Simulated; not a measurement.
Geometry relaxation, with input and output: CH3Cl3Si

- system: CH3Cl3Si
- method: RKS PBE0-D4/def2-SVP

The input holds or restrains some coordinates. Forces given for the steps count only the free coordinates. Figures and captions count atoms from 1; the log counts them from 0 in places.

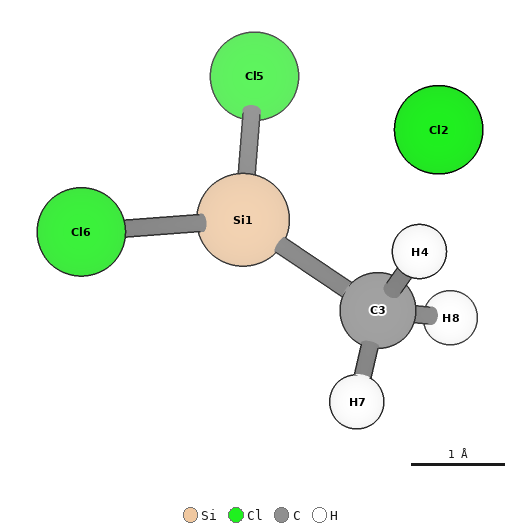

Figure 1. The starting structure (ball-and-stick view, seen at a tilt; atoms are numbered from 1 in the order of the input). Bond lengths as drawn: Cl–Si 1.97 Å, C–H 1.09 to 1.19 Å and C–Si 1.83 Å.

## Input file
```yaml
crystal:
  periodic: [false, false, false]
  atoms:
    - {symbol: Si, position_ang: [-0.729700, 0.631900, 0.580400]}
    - {symbol: Cl, position_ang: [2.449600, -0.844000, 0.505200]}
    - {symbol: C, position_ang: [-0.141500, -0.368300, -0.830400]}
    - {symbol: H, position_ang: [0.951400, -0.685700, -0.491400]}
    - {symbol: Cl, position_ang: [-0.286100, 2.543500, 0.794700]}
    - {symbol: Cl, position_ang: [-1.509800, -0.168900, 2.207600]}
    - {symbol: H, position_ang: [-0.697700, -1.286400, -1.002000]}
    - {symbol: H, position_ang: [-0.036100, 0.177900, -1.764200]}
basis:
  gaussian: {orbitals: def2-SVP}
hamiltonian: {xc: pbe0, dispersion: d4}
relax: {f_tol: 0.04, max_steps: 150, escape_saddle: false, constraints: [{distance: [1, 3]}, {distance: [0, 1]}, {distance: [2, 3]}]}
```

Hardware: 4 threads of Arm Neoverse N1, 23 GiB of memory available, shared host.

Launched with:
```bash
dft run in.yaml --threads 4 --pin off --events-out ev --progress --plain --max-ram 9574MiB
```

## Output
```
Functional definition: PBE0
  name "PBE0"
  cite "Adamo & Barone, J. Chem. Phys. 110, 6158 (1999) doi:10.1063/1.478522"
  cite "Perdew, Burke & Ernzerhof, Phys. Rev. Lett. 77, 3865 (1996) doi:10.1103/PhysRevLett.77.3865"
  parent pbe
  parameter a = 0.25
  parameter kappa = 0.804
  parameter beta = 0.06672455060314922
  exchange = (1 - a)*pbe_x(kappa = kappa, mu = beta*pi^2/3) + a*exact_x
  correlation = pbe_c(beta = beta)
1011 factors; integrals over basis functions are off by at most 3.5e-4 eV
mean field evaluation 1: about -46494.2473 eV, gradient 4.6e1 eV
mean field evaluation 2: about -46459.2005 eV, gradient 1.0e2 eV
mean field evaluation 4: about -46500.1043 eV, gradient 5.0e0 eV
mean field evaluation 8: about -46500.1862 eV, gradient 1.7e-1 eV
mean field evaluation 16: about -46500.1863 eV, gradient 9.4e-5 eV
mean field -46500.18631516 eV, -1708.8503281237 hartree, gradient 1.8e-5 eV, S^2 0.000000; 0 other end points of the search recorded, 0 dependent functions left out
the calculation of the forces begins
reference -46500.18633907 eV, -1708.8503290026 hartree; 37, 37 occupied and 64, 64 virtual orbitals, 1011 factors
relax step   1: F+E_penalty+E_count = -46500.41195058 eV  Δ(F+E_penalty+E_count) = +0.000e0 eV  max|allowed force component| = 1.607e0 eV/Å  Δτ_max = 0.0000 Å  (30 SCF iters, accepted)
  distance Cl 1 - H 3 held at 1.806343 Å   reaction = -4.7835e-1 eV/Å
  distance Si 0 - Cl 1 held at 3.505978 Å   reaction = +1.3287e0 eV/Å
  distance C 2 - H 3 held at 1.187474 Å   reaction = -9.2977e-1 eV/Å
these checks for a lower state are left out or cut short: starts, cluster_reference, orbital_swaps, neighbouring_geometries, increment
1011 factors; integrals over basis functions are off by at most 3.2e-4 eV
mean field -46500.28724850 eV, -1708.8540373556 hartree, gradient 9.4e-6 eV, S^2 0.000000; 0 other end points of the search recorded, 0 dependent functions left out
the calculation of the forces begins
reference -46500.28727252 eV, -1708.8540382384 hartree; 37, 37 occupied and 64, 64 virtual orbitals, 1011 factors
relax step   2: F+E_penalty+E_count = -46500.51106708 eV  Δ(F+E_penalty+E_count) = -9.912e-2 eV  max|allowed force component| = 3.769e-1 eV/Å  Δτ_max = 0.0799 Å  (34 SCF iters, accepted)
  distance Cl 1 - H 3 held at 1.806343 Å   reaction = -3.1186e-1 eV/Å
  distance Si 0 - Cl 1 held at 3.505978 Å   reaction = +9.0101e-1 eV/Å
  distance C 2 - H 3 held at 1.187474 Å   reaction = -1.0236e0 eV/Å
these checks for a lower state are left out or cut short: starts, cluster_reference, orbital_swaps, neighbouring_geometries, increment
1011 factors; integrals over basis functions are off by at most 3.2e-4 eV
mean field evaluation 32: about -46500.2941 eV, gradient 1.0e-5 eV
mean field -46500.29412923 eV, -1708.8542902180 hartree, gradient 1.0e-5 eV, S^2 0.000000; 0 other end points of the search recorded, 0 dependent functions left out
the calculation of the forces begins
reference -46500.29415319 eV, -1708.8542910982 hartree; 37, 37 occupied and 64, 64 virtual orbitals, 1011 factors
relax step   3: F+E_penalty+E_count = -46500.51843980 eV  Δ(F+E_penalty+E_count) = -7.373e-3 eV  max|allowed force component| = 9.635e-2 eV/Å  Δτ_max = 0.0163 Å  (35 SCF iters, accepted)
  distance Cl 1 - H 3 held at 1.806343 Å   reaction = -2.0153e-1 eV/Å
  distance Si 0 - Cl 1 held at 3.505978 Å   reaction = +7.6370e-1 eV/Å
  distance C 2 - H 3 held at 1.187474 Å   reaction = -1.0209e0 eV/Å
these checks for a lower state are left out or cut short: starts, cluster_reference, orbital_swaps, neighbouring_geometries, increment
1011 factors; integrals over basis functions are off by at most 3.2e-4 eV
mean field -46500.29477930 eV, -1708.8543141073 hartree, gradient 7.7e-6 eV, S^2 0.000000; 0 other end points of the search recorded, 0 dependent functions left out
the calculation of the forces begins
reference -46500.29480324 eV, -1708.8543149872 hartree; 37, 37 occupied and 64, 64 virtual orbitals, 1011 factors
relax step   4: F+E_penalty+E_count = -46500.51919705 eV  Δ(F+E_penalty+E_count) = -7.573e-4 eV  max|allowed force component| = 1.488e-2 eV/Å  Δτ_max = 0.0064 Å  (28 SCF iters, accepted)
  distance Cl 1 - H 3 held at 1.806343 Å   reaction = -1.5587e-1 eV/Å
  distance Si 0 - Cl 1 held at 3.505978 Å   reaction = +7.2005e-1 eV/Å
  distance C 2 - H 3 held at 1.187474 Å   reaction = -9.9088e-1 eV/Å
```

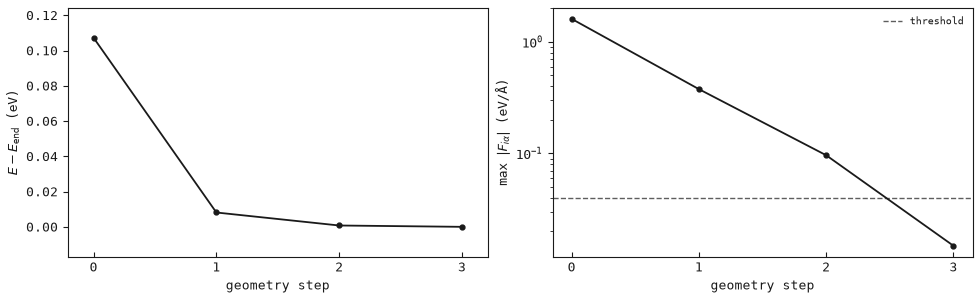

Figure 2. Progress of the restrained relaxation, step by step (the first geometry is step 0 here and step 1 in the log).

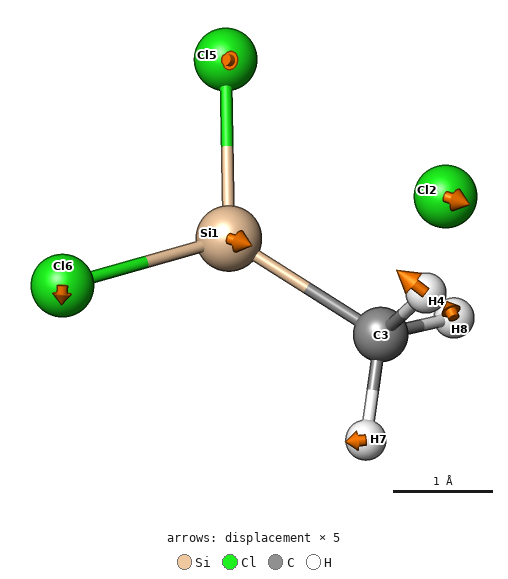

Figure 3. The starting structure with the displacements as orange arrows, magnified 5 times (ball-and-stick view, seen at a tilt). The two geometries are laid on each other by the best rigid fit. Over 3 geometry steps the energy falls by 0.107 eV. The largest force component goes from 1.6 to 0.015 eV/Å. The atom that moves furthest after the best rigid fit is H4 (0.077 Å). Largest moves by element: H 0.077 Å, Cl 0.059 Å, Si 0.057 Å, C 0.001 Å. Distances before and after: Si1–C3 1.827 → 1.775 Å, Si1–Cl5 1.974 → 2.008 Å, C3–H7 1.087 → 1.098 Å. Among the angles that change: Si1–C3–H4 102.8° → 98.3°, H7–C3–H8 109.8° → 113.2°, H4–C3–H7 106.9° → 109.1°. (Atoms are counted from 1 in the order of the input.)

```
1011 factors; integrals over basis functions are off by at most 3.2e-4 eV
mean field -46500.29477930 eV, -1708.8543141073 hartree, gradient 7.7e-6 eV, S^2 0.000000; 1 other end points of the search recorded, 0 dependent functions left out
the calculation of the forces begins
reference -46500.29480324 eV, -1708.8543149872 hartree; 37, 37 occupied and 64, 64 virtual orbitals, 1011 factors
Total energy: -46500.51922100 eV, -1708.8625621877 hartree
Atom 0 at    -0.690946     0.599921     0.552733 Å, force     0.651812    -0.301489    -0.013620 eV/Å
Atom 1 at     2.487881    -0.876836     0.474431 Å, force    -0.523150     0.279670     0.083126 eV/Å
Atom 2 at    -0.142337    -0.367912    -0.830124 Å, force    -0.911941     0.240749    -0.328614 eV/Å
Atom 3 at     0.939083    -0.645979    -0.426015 Å, force     0.762137    -0.211678     0.254502 eV/Å
Atom 4 at    -0.293386     2.557405     0.756946 Å, force    -0.002624     0.001408     0.000128 eV/Å
Atom 5 at    -1.536507    -0.195910     2.190766 Å, force    -0.002859     0.001198     0.000241 eV/Å
Atom 6 at    -0.722878    -1.290432    -0.966241 Å, force     0.014883    -0.001425     0.000290 eV/Å
Atom 7 at    -0.040811     0.219743    -1.752596 Å, force     0.011742    -0.008432     0.003946 eV/Å
Dipole moment:    -1.523561     0.594430    -0.180133 e Å
```

## Trajectory as extended XYZ (Å, eV, eV/Å), 4 frames, from step=1 to step=4
```
8
Properties=species:S:1:pos:R:3:forces:R:3 step=1 energy=-46500.41195
Si   -0.7297    0.6319    0.5804    1.3723  -1.4764  -1.6357
Cl    2.4496   -0.8440    0.5052   -0.3320   0.1939   0.0838
C    -0.1415   -0.3683   -0.8304   -0.8523   0.5863   0.3959
H     0.9514   -0.6857   -0.4914    0.4749   0.0889   0.5831
Cl   -0.2861    2.5435    0.7947    0.1414   0.8305   0.0519
Cl   -1.5098   -0.1689    2.2076   -0.3877  -0.3436   0.6603
H    -0.6977   -1.2864   -1.0020   -0.3842  -0.3303   0.1351
H    -0.0361    0.1779   -1.7642   -0.0323   0.4507  -0.2744
8
Properties=species:S:1:pos:R:3:forces:R:3 step=2 energy=-46500.51107
Si   -0.6930    0.6081    0.5666    0.7913  -0.5654  -0.3985
Cl    2.4844   -0.8714    0.4824   -0.5050   0.2882   0.1149
C    -0.1412   -0.3713   -0.8358   -0.9921   0.4378  -0.0178
H     0.9385   -0.6447   -0.4240    0.6781  -0.2028   0.1987
Cl   -0.2848    2.5684    0.7568   -0.0343  -0.0901   0.0307
Cl   -1.5366   -0.2053    2.2014    0.0399   0.0749  -0.0555
H    -0.7223   -1.2915   -0.9835   -0.0096  -0.0172   0.0880
H    -0.0451    0.2077   -1.7640    0.0317   0.0746   0.0394
8
Properties=species:S:1:pos:R:3:forces:R:3 step=3 energy=-46500.51844
Si   -0.6922    0.6003    0.5523    0.6822  -0.3456  -0.0720
Cl    2.4876   -0.8747    0.4784   -0.5245   0.2827   0.0876
C    -0.1405   -0.3708   -0.8340   -0.9622   0.3010  -0.2564
H     0.9396   -0.6451   -0.4238    0.7492  -0.2199   0.2274
Cl   -0.2925    2.5575    0.7624   -0.0027  -0.0116  -0.0136
Cl   -1.5340   -0.1927    2.1946    0.0005  -0.0038  -0.0176
H    -0.7246   -1.2913   -0.9723    0.0305   0.0025   0.0203
H    -0.0434    0.2169   -1.7576    0.0271  -0.0052   0.0242
8
Properties=species:S:1:pos:R:3:forces:R:3 step=4 energy=-46500.51920
Si   -0.6909    0.5999    0.5527    0.6518  -0.3015  -0.0136
Cl    2.4879   -0.8768    0.4744   -0.5232   0.2797   0.0831
C    -0.1423   -0.3679   -0.8301   -0.9119   0.2407  -0.3286
H     0.9391   -0.6460   -0.4260    0.7621  -0.2117   0.2545
Cl   -0.2934    2.5574    0.7569   -0.0026   0.0014   0.0001
Cl   -1.5365   -0.1959    2.1908   -0.0029   0.0012   0.0002
H    -0.7229   -1.2904   -0.9662    0.0149  -0.0014   0.0003
H    -0.0408    0.2197   -1.7526    0.0117  -0.0084   0.0039
```

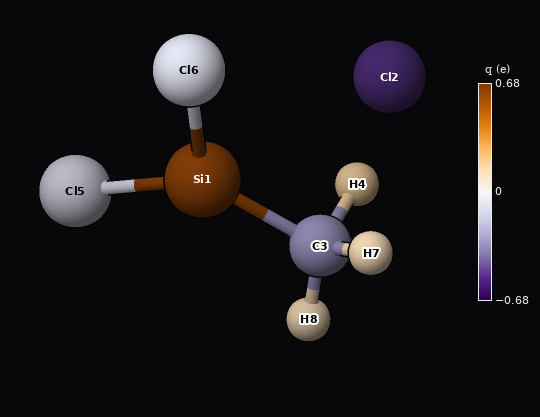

Figure 4. Mulliken charges, as the colour of each atom (ball-and-stick view, seen at a tilt; atoms are numbered from 1 in the order of the input). By element: Si +0.65, Cl −0.52 to −0.11, C −0.32 and H +0.12 to +0.16 e.

## Results in brief

- outcome: converged under the restraints of the input
- total energy: −46500.5192 eV
- mean-field energy: −46500.2948 eV
- dispersion energy: −0.2244 eV
- SCF solution under orbital rotations: stable
- largest force (length of the vector) at the end, held atoms and coordinates included: 0.999 eV/Å
- dipole moment: 7.90 D
- wall time: 13 s (CPU time 46 s)
- peak memory: 0.22 GiB
